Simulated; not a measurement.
# Relaxation around In on the Al site in AlAs

In on the Al site in AlAs, a crystal with space group F4̄3m: neutral, in a supercell of 54 atoms. The atoms were relaxed with r²SCAN.

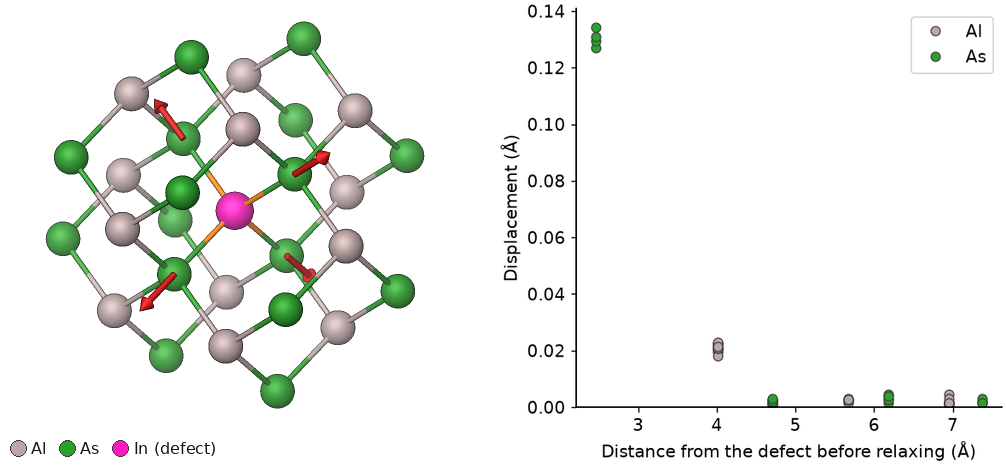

Left: the surroundings of the defect before relaxing, with arrows 11 times as long as the displacements. Right: how far each other atom moves.

The nearest neighbours of the In atom are four As. Their distance from it grows from 2.46 to 2.59 Å on average. The largest displacement of another atom is 0.13 Å; beyond 6.0 Å, half the shortest distance between a defect and its periodic image, no atom moves by more than 0.01 Å.

The run (relaxation of atoms, r2SCAN, Al26InAs27, 54 atoms, k-mesh 2×2×2, cutoff 500 eV) took 6.4 min on 4 threads of Arm Neoverse V2, shared host.
